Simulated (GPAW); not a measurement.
# Band structure of BaO₂

BaO₂ (space group I4/mmm, No. 139); a = 3.802 Å and c = 6.779 Å. These bands were taken from an LDA calculation by GPAW (a plane-wave cutoff of 600 eV). Dots are the computed points. Zero is the top of the valence band.

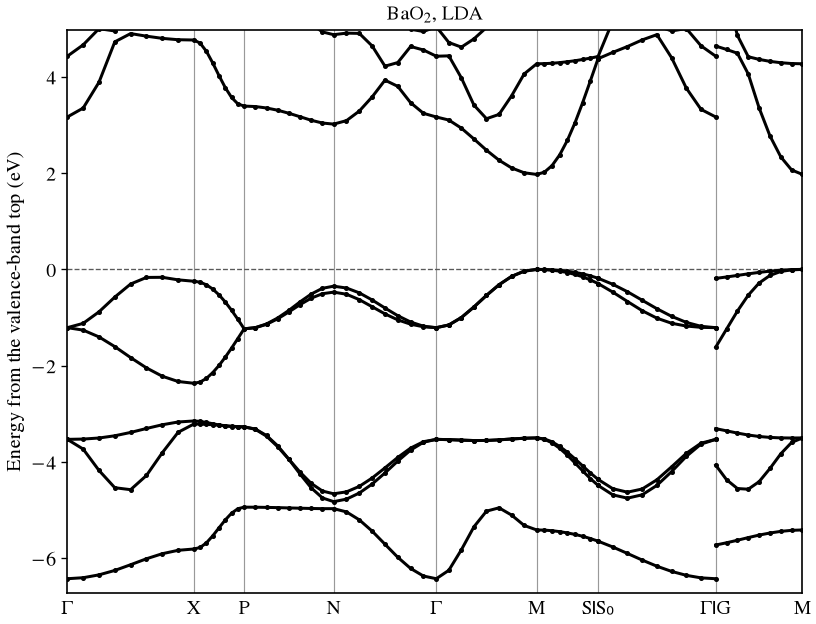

**Where on the path does the valence band peak?** At M.

**Where does the lowest empty state lie?** At M.

**Is the gap on this path direct, and how large is it?** Direct, 1.97 eV.

LDA as a rule gives too small a gap, so the measured one is probably larger. Spin–orbit coupling isn't included.

Wall times in the study that this comes from, which may hold more runs than are used here (GPAW, LDA, BaO2, 3 atoms, cutoff 600 eV), all on 4 MPI ranks of Arm Neoverse V2, shared host:

| run | k-mesh | wall time |
| --- | --- | --- |
| SCF | 8×8×8 | 8.4 s |
| bands | – | 9.4 s |

Each time is that of one step. Some steps read the files of earlier runs, which need not all be listed here.
